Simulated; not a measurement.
## KBr (Fm-3m):H_Br, thermodynamic levels from a 54-atom cell

Aim: at which Fermi levels does H_Br in KBr (Fm-3m) change its charge? The model is a cell of 54 host atoms with 1 Br taken out and 1 H put in.

Method: place-levels on PBEsol runs: charge-transition levels and formation energies with image-charge correction and potential alignment at the atomic sites; PAW set soft_1.

### Step 1. The structure

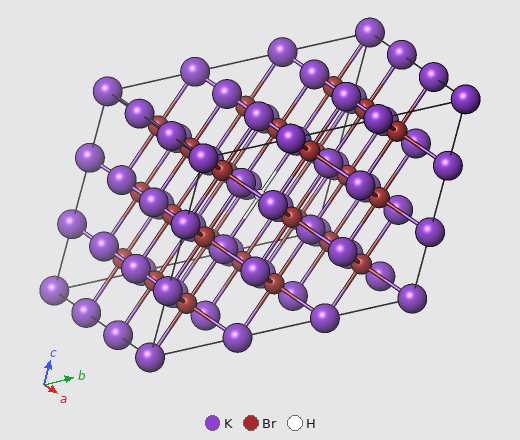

Start, viewed slightly off an axis; potassium purple, bromine red, hydrogen white. Bonds to atoms that aren't drawn are left out. Some periodic images of atoms are drawn too.

The cell holds 54 atoms: 27 K, 26 Br and 1 H. Cell: a = 13.895 Å, b = 13.895 Å, c = 13.895 Å, α = 60.0°, β = 60.0°, γ = 60.0°. It derives from KBr (space group Fm-3m). Nearest the centre at fractional (0.500, 0.500, 0.500): H28 at 0.00 Å, K51 at 3.27 Å, K47 at 3.27 Å, K35 at 3.27 Å, K45 at 3.27 Å, K29 at 3.27 Å, K33 at 3.27 Å, Br10 at 4.63 Å.

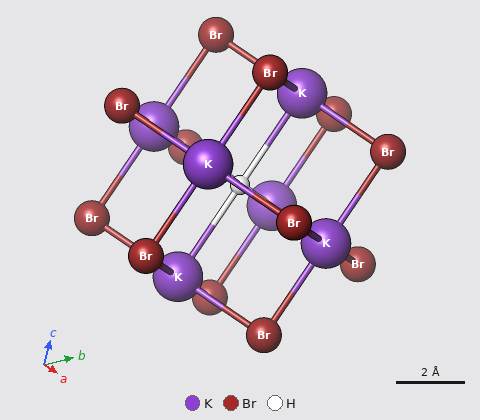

The atoms within 5 Å of the centre.

Coordinates:

```xyz
54
Lattice="0.0000 9.8249 9.8249 9.8249 0.0000 9.8249 9.8249 9.8249 0.0000" Properties=species:S:1:pos:R:3 pbc="T T T"
K     0.0000    0.0000    0.0000
Br    3.2750    3.2750    3.2750
K     3.2750    3.2750    0.0000
Br    6.5499    6.5499    3.2750
K     6.5499    6.5499    0.0000
Br    9.8249    9.8249    3.2750
K     3.2750    0.0000    3.2750
Br    6.5499    3.2750    6.5499
K     6.5499    3.2750    3.2750
Br    9.8249    6.5499    6.5499
K     9.8249    6.5499    3.2750
Br   13.0999    9.8249    6.5499
K     6.5499    0.0000    6.5499
Br    9.8249    3.2750    9.8249
K     9.8249    3.2750    6.5499
Br   13.0999    6.5499    9.8249
K    13.0999    6.5499    6.5499
Br   16.3748    9.8249    9.8249
K     0.0000    3.2750    3.2750
Br    3.2750    6.5499    6.5499
K     3.2750    6.5499    3.2750
Br    6.5499    9.8249    6.5499
K     6.5499    9.8249    3.2750
Br    9.8249   13.0999    6.5499
K     3.2750    3.2750    6.5499
Br    6.5499    6.5499    9.8249
K     6.5499    6.5499    6.5499
H     9.8249    9.8249    9.8249
K     9.8249    9.8249    6.5499
Br   13.0999   13.0999    9.8249
K     6.5499    3.2750    9.8249
Br    9.8249    6.5499   13.0999
K     9.8249    6.5499    9.8249
Br   13.0999    9.8249   13.0999
K    13.0999    9.8249    9.8249
Br   16.3748   13.0999   13.0999
K     0.0000    6.5499    6.5499
Br    3.2750    9.8249    9.8249
K     3.2750    9.8249    6.5499
Br    6.5499   13.0999    9.8249
K     6.5499   13.0999    6.5499
Br    9.8249   16.3748    9.8249
K     3.2750    6.5499    9.8249
Br    6.5499    9.8249   13.0999
K     6.5499    9.8249    9.8249
Br    9.8249   13.0999   13.0999
K     9.8249   13.0999    9.8249
Br   13.0999   16.3748   13.0999
K     6.5499    6.5499   13.0999
Br    9.8249    9.8249   16.3748
K     9.8249    9.8249   13.0999
Br   13.0999   13.0999   16.3748
K    13.0999   13.0999   13.0999
Br   16.3748   16.3748   16.3748
```

The host's dielectric constants go in as inputs: 2.62 for the electrons alone, 5.31 with the ions, from a response run on this crystal (DFPT, PBEsol) at that run's own cell.

The cell's shortest repeat is 13.9 Å.

### Step 2. The runs of each charge state

A transition level is the Fermi level at which two charge states cost the same, so each charge needs its own total energy, at its own relaxed structure.

Random displacements of about 0.05 Å break the site symmetry at the start, so that the relaxation can reach a distorted minimum if there is one. Forces are taken at one point at (¼, ¼, ¼). The cell holds 1 electron more than the neutral one, with a uniform background that keeps it neutral on the whole. The electron count is odd, so at least one spin is unpaired; this run locks the moment at 1 μB.

The sampling was tested on the host first: at the k-points planned (1x1x1 shifted 0.25 0.25 0.25) its energy lies 0.002 eV an atom from the dense-mesh value, under the bound of 0.02 eV set for this test; that bounds the host's error, not the defect's.

One state's input; the others differ in charge, spin, start and seed, and in occupations where the table says so.

The input, qm1_M1.relax/input.yaml:

```yaml
crystal:
  lattice:
    - [0.0, 3.27496591, 3.27496591]
    - [3.27496591, 0.0, 3.27496591]
    - [3.27496591, 3.27496591, 0.0]
  atoms:
    - { symbol: K, position: [0.0, 0.0, 0.0] }
    - { symbol: Br, position: [0.5, 0.5, 0.5] }
  supercell: [3, 3, 3]
  defects: [{ substitution: { at: 27, symbol: H } }]
total_charge: -1
basis:
  ecutwfc: 420
  xc_grid: 2
hamiltonian:
  xc: pbesol
  pseudopotentials: { kind: paw, paw: { folder: soft_1 }, xc_functional: pbe }
kpoints:
  mp_grid: { grid: [1, 1, 1], shift: [0.25, 0.25, 0.25] }
magnetization:
  spin_polarized: true
  initial_magnetization: 1
  spin_locking: { lock_magnetization: hard }
scf:
  occupations: { method: fixed }
  max_iter: 80
output:
  forces: true
  charged_corrections: { epsilon: 2.62, static_epsilon: 5.31 }
relax:
  f_tol: 0.02
  max_steps: 80
  random_displacement: { amplitude: 0.05, seed: 2289 }
checkpoint:
  write: "../qm1_M1.relax.run"
  compress: false
  write_wavefunctions: true
  write_every: 100000
```

Command:

```
> dft run input.yaml --threads 8 --pin off --max-ram 15073MiB --backend cpu --events-out ev --progress --plain --runs-dir out
```

Defect states can disperse in a cell of this size, so the energy is taken again at a 2×2×2 shifted mesh, on the relaxed structure.

The run of this state that the levels use, under PBEsol:

The input, qm1_M1.point/input.yaml:

```yaml
crystal:
  checkpoint: "../qm1_M1.relax.run"
  host: checkpoint
total_charge: -1
basis:
  ecutwfc: 420
  xc_grid: 2
hamiltonian:
  xc: pbesol
  pseudopotentials: { kind: paw, paw: { folder: soft_1 }, xc_functional: pbe }
kpoints:
  mp_grid: { grid: [2, 2, 2], shift: [0.5, 0.5, 0.5] }
magnetization:
  spin_polarized: true
  initial_magnetization: 1
  spin_locking: { lock_magnetization: hard }
scf:
  occupations: { method: fermi_dirac, width: 0.01 }
  max_iter: 80
output:
  forces: true
  eigenvalues: true
  charged_corrections:
    epsilon: 2.62
    static_epsilon: 5.31
    defect_position: [0.5, 0.5, 0.5]
  eigenstates: { localisation: true }
  populations: true
  efg: {}
  band_densities: [{ bands: [v1, v1] }, { bands: [c1, c1] }]
  write_density: true
  write_potential: true
  volumetric_format: npy
checkpoint:
  read: "../qm1_M1.relax.run"
  write: "../qm1_M1.point.run"
  compress: false
  write_wavefunctions: false
  write_every: 100000
```

Relaxations under PBEsol at one point at (¼, ¼, ¼); times on 8 threads of Arm Neoverse N1, shared host:

```csv
charge,moment (μB),occupations,outcome,steps,largest displacement against the far atoms (Å),time
−1,1,fixed,converged,3,0.15,2.6 min
0,0,fixed,converged,3,0.16,78 s
+1,1,fixed,converged,5,0.25,4.4 min
```

Single points under PBEsol at a 2×2×2 shifted mesh; times on 8 threads of Arm Neoverse N1, shared host:

```csv
charge,moment (μB),occupations,outcome,time
−1,1,fermi-dirac,converged,6.6 min
0,0,fermi-dirac,converged,2.7 min
+1,1,fermi-dirac,converged,6 min
```

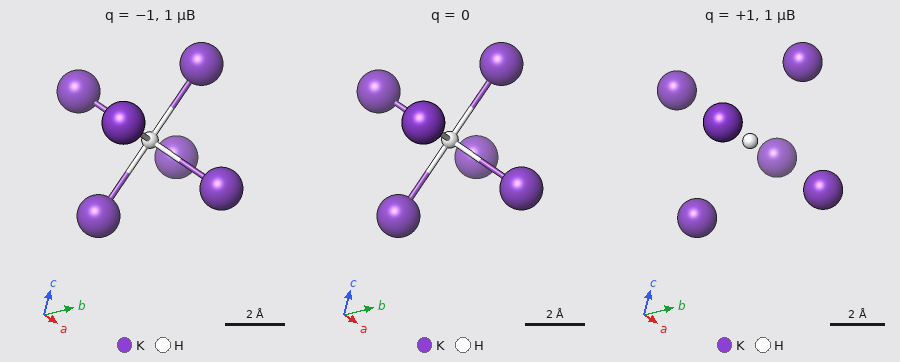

The structures near the centre after relaxation with PBEsol, by charge. Bonds to atoms that aren't drawn are left out.

Distances (Å) from H28 to the nearest atoms after relaxation with PBEsol:

```csv
charge,moment (μB),1.,2.,3.,4.,5.,6.
−1,1,K 3.13,K 3.13,K 3.13,K 3.13,K 3.13,K 3.13
0,0,K 3.11,K 3.12,K 3.12,K 3.13,K 3.14,K 3.14
+1,1,K 3.47,K 3.47,K 3.50,K 3.54,K 3.57,K 3.57
```

### Step 3. Levels against the band edges, PBEsol

A charged cell interacts with its images and the background, and its potential has another zero than the host's. place-levels removes the first by a point-charge model, screened by the static dielectric constant since the ions have relaxed around the charge, and the second by comparing potentials at atoms far from the defect.

The host is a run of the defect-free crystal in the same cutoffs, grids and k-points, so that basis and sampling errors cancel in part in the differences. The host is run in a cell of 2 atoms on a matching mesh. Its band edges are searched through the zone by a band path, so the gap is smaller than, or equal to, that on the mesh. Chemical potentials are energies per atom of Br (solid Br2 (Cmce)) and H (H2 molecule), run with the same functional and cutoff.

The input, levels.point.yaml:

```yaml
host:
  run: host.point.run
states: [qm1_M1.point.run, q0.point.run, qp1_M1.point.run]
geometry_from:
  qm1_M1.point.run: qm1_M1.relax.run
  q0.point.run: q0.relax.run
  qp1_M1.point.run: qp1_M1.relax.run
chemical_potentials:
  Br:
    energy: -2736.484622
    dataset: "<sha256 of the dataset>"
  H:
    energy: -15.609228
    dataset: "<sha256 of the dataset>"
epsilon: 2.62
static_epsilon: 5.31
vertical:
  - { from: qm1_M1.point.run, to: qm1_M1.point_neutral.run }
  - { from: qp1_M1.point.run, to: qp1_M1.point_neutral.run }
```

Command:

```
> dft place-levels levels.point.yaml -- --threads 8 --pin off --max-ram 15073MiB
```

Numbers of over 12 decimals in the logs are rounded to 6 here.

Output:

```text
[... repeated set-up lines and file paths are left out, and long positions are rounded to six places ...]
(+1/0) 0.770 eV above the valence edge, 3.567 eV under the conduction edge
(0/-1) 4.384 eV above the valence edge (+5.045 eV without the band-filling correction), in the conduction band
formation energy of charge +1: +2.516 eV with the Fermi level at the valence edge
formation energy of charge 0: +3.286 eV with the Fermi level at the valence edge
formation energy of charge -1: +7.670 eV with the Fermi level at the valence edge
vertical -1 to 0: no energy, since no alignment is typed
  the change from vertical[0].from (qm1_M1.point.run) to vertical[0].to (qm1_M1.point_neutral.run): by its potential at epsilon 2.62 it stands at 0.999 0.997 0.997, with an rms radius of about 7.9 Å (4.6 4.6 4.6 Å across the planes of the cell's vectors); [...]
vertical +1 to 0: no energy, since no alignment is typed
  the change from vertical[1].from (qp1_M1.point.run) to vertical[1].to (qp1_M1.point_neutral.run): by its potential at epsilon 2.62 it stands at 0.505 0.499 0.499, with an rms radius of about 0.0 Å (0.0 0.0 0.0 Å across the planes of the cell's vectors); [...]
  edges by pbesol, gap 4.338 eV; the host is sampled to repeats of 27.79 Å
  the defect's cells are sampled to repeats of 27.79 Å, like sampling
  charge +1: -112189.6875 eV with its correction of +0.191 eV, at epsilon 5.31, aligned at sites: -0.1257 eV, mean over 21 atomic sites at or beyond 6.95 Å from the defect at [0.5000, 0.5000, 0.5000], with +0.000000 for the charge's moments and without [...]
  charge 0: +0.000 eV for its dipole among its images, +0.000 omitted
  charge -1: -112181.5842 eV with its correction of +0.347 eV, at epsilon 5.31, aligned at sites: -0.0302 eV, mean over 21 atomic sites at or beyond 6.95 Å from the defect at [0.5000, 0.5000, 0.5000], with +0.000000 for the charge's moments and without [...]
  of states[2] (qp1_M1.point.run): its alignment with the host at atomic sites is doubtful: the cell is too small to show whether the defect's potential has decayed: take a larger one
  of states[1] (q0.point.run): its alignment with the host at atomic sites is doubtful: the cell is too small to show whether the defect's potential has decayed: take a larger one
  of states[0] (qm1_M1.point.run): it parts from the run at its places by a charge that spreads by about 4.6 Å along one vector (2 Å or more is wide), by its potential at epsilon 2.62, taken for that of held ions (one typed too small widens it), where the [...]
  of vertical[0].from (qm1_M1.point.run): its moments are held at its close (magnetization.spin_locking), by a field of 0.153 eV a Bohr magneton, and its energy and levels are of the state that this holds: a run that lets them go can end lower; [...]
```

Run time: 0.61 s. Hardware: 8 threads of Arm Neoverse N1, shared host.

Levels between the charges placed, in eV above the valence top:

```csv
,gap (eV),(+1/0),(0/−1)
PBEsol,4.34,0.77,4.38
```

Corrections by state:

```csv
charge,moment (μB),image terms and alignment (eV),band filling (eV),ε used,"over the lowest of its charge, as the program ranks them, band filling apart (eV)"
+1,1.0,0.191,-,5.31,0.000
0,0.0,0.000,-,-,0.000
−1,1.0,0.347,-0.662,5.31,0.000
```

The charged structures listed were also run neutral, and place-levels reads from each pair, by the potential or the spins, how wide the charge is by which they differ; that can be the carrier of either run.

```csv
charge,rms radius (Å),spread where it is widest against the cell (Å),wide from (Å),reading
+1,0.0,0.00,1.96,narrow
−1,7.9,4.59,1.96,wide
```

The neutral runs of these pairs need not share the spin of the lowest neutral state, and very wide values only mean spread over the cell.

From the program's caveats on the states, each cut to its opening words:

- charge +1 (1 μB), 0, −1 (1 μB): its alignment with the host at atomic sites is doubtful: the cell is too small to show whether the defect's potential has decayed: take a larger one
- charge −1 (1 μB): it parts from the run at its places by a charge that spreads by about 4.6 Å along one vector (2 Å or more is wide), by its potential at epsilon 2.62, taken for [...]
- charge −1 (1 μB): a band-filling correction moves a carrier to the host's band edge, which changes its energy by -0.662 eV
- charge −1 (1 μB): its moments are held at its close (magnetization.spin_locking), by a field of 0.153 eV a Bohr magneton, and its energy and levels are of the state that this [...]

The host's formation energy from the elements is -1.741 eV per atom; it sets how far the chemical potentials can move.

Limit set by the element alone; other compounds of these elements are not counted. Chemical potentials from the elements' reference states: Br 0.00 eV, K -3.48 eV, H 0.00 eV. Formation energy by charge state (Br-rich; gap 4.34 eV):

```csv
charge,at valence top (eV),at conduction bottom (eV),correction included (eV)
+1,2.52,6.85,0.19
0,3.29,3.29,0.00
−1,7.67,3.33,-0.31
```

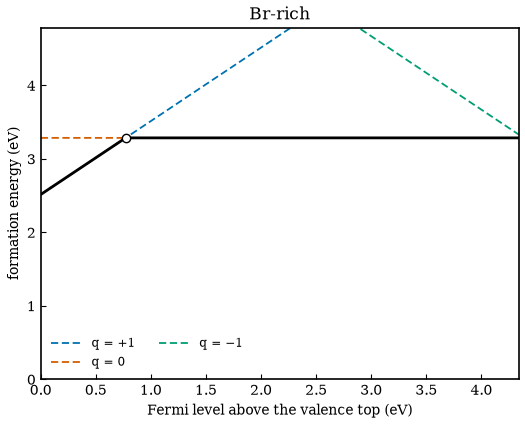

Formation energy against Fermi level; the thick line follows the lowest charge state and circles mark the transition levels.

Limit set by the element alone; other compounds of these elements are not counted. Chemical potentials from the elements' reference states: K 0.00 eV, Br -3.48 eV, H 0.00 eV. Formation energies (K-rich), with the Fermi level at the valence top and at the conduction bottom (gap 4.34 eV):

```csv
charge,at valence top (eV),at conduction bottom (eV),correction included (eV)
+1,-0.97,3.37,0.19
0,-0.20,-0.20,0.00
−1,4.19,-0.15,-0.31
```

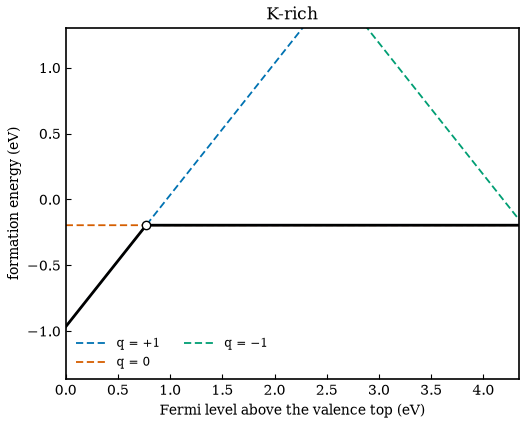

Formation energy against Fermi level; the thick line follows the lowest charge state and circles mark the transition levels.

### Step 4. Effect of the sampling

The relaxations' own energies give the levels at their sampling, for comparison.

The input, levels.relax_mesh.yaml:

```yaml
host:
  run: host.relax.run
states: [qm1_M1.relax.run, q0.relax.run, qp1_M1.relax.run]
chemical_potentials:
  Br:
    energy: -2736.484622
    dataset: "<sha256 of the dataset>"
  H:
    energy: -15.609228
    dataset: "<sha256 of the dataset>"
```

Command:

```
> dft place-levels levels.relax_mesh.yaml -- --threads 8 --pin off --max-ram 15073MiB
```

Output:

```text
(+1/0) 0.760 eV above the valence edge, 3.577 eV under the conduction edge
[...]
formation energy of charge +1: +2.510 eV with the Fermi level at the valence edge
formation energy of charge 0: +3.270 eV with the Fermi level at the valence edge
formation energy of charge -1: +7.653 eV with the Fermi level at the valence edge
  edges by pbesol, gap 4.336 eV; the host is sampled to repeats of 13.89 Å
[... the lines on each state left out ...]
```

Wall time 0.18 s (8 threads).

Levels between neighbouring charges, in eV above the valence top:

```csv
,gap (eV),(+1/0),(0/−1)
"one point at (¼, ¼, ¼)",4.34,0.76,4.38
a 2×2×2 shifted mesh,4.34,0.77,4.38
```

Going from one point at (¼, ¼, ¼) to a 2×2×2 shifted mesh moves the levels that carry no band-filling term by up to 0.01 eV and formation energies against the elements by up to 0.02 eV; band-filling terms, which differ between samplings, are in these energies.

### Step 5. Summary of results

```yaml
gap_of_the_host: 4.34 eV (PBEsol)
level_plus_1_over_0: 0.77 eV above the valence top
level_0_minus_1: 4.38 eV above the valence top, past the conduction bottom (5.05 eV above the valence top without the band-filling term)
lowest_of_the_charges_placed_just_above_the_valence_top_0p02_ev: +1
lowest_of_the_charges_placed_just_below_the_conduction_bottom_0p02_ev: 0
lowest_formation_energy_at_mid_gap_of_the_charges_run_br_rich: 3.29 eV
lowest_formation_energy_at_mid_gap_of_the_charges_run_k_rich: -0.20 eV
```

What this shows: Of the charges placed (−1, 0 and +1), the lowest changes at 0.77 eV (+1/0) above the valence top, in a gap of 4.34 eV. Charges above +1 were not placed, so these runs say nothing of levels that involve them. States placed: +1 at 1 μB; 0 at 0 μB; −1 at 1 μB. Other spin states or structures, where not listed, weren't placed. The program finds carriers beyond a band edge of the host and adds a band-filling term at charge −1 (-0.66 eV); steps to such a charge show no bound level, and a defect level inside a band would be read the same way. H is taken at its element; compounds, which aren't counted here, bound the chemical potentials and would shift these formation energies. The lowest formation energy (K-rich) is negative across the gap, so the defect would form by itself: these chemical potentials lie beyond what competing compounds allow, or the host is unstable against it. Going from one point at (¼, ¼, ¼) to a 2×2×2 shifted mesh moves the levels that carry no band-filling term by up to 0.01 eV and formation energies against the elements by up to 0.02 eV; band-filling terms, which differ between samplings, are in these energies. The program doubts the alignment of potentials for at least one state, a sign that the cell is small. Keep in mind: PBEsol makes the gap too small and tends to spread out bound carriers.

[Logs are printed without paths, hosts, clocks, repeated set-up lines and the standing remarks that a program may print on its own settings, such as how far it seeks lower states.]

[Hosts, paths, dates, database ids (printed as entryN), source tags and the programs' standing remarks are cut or masked in the printed files.]

[Where a table of states has a column of steps, it counts the stored structures, which are thinned; the runs took as many ionic steps or more.]

[A defect's name tells the site on which it was built; relaxed atoms can leave that site.]

[For some hosts the program warned that the k-mesh of the response run may be too coarse for force constants and the static dielectric constant; such warnings are not shown here.]
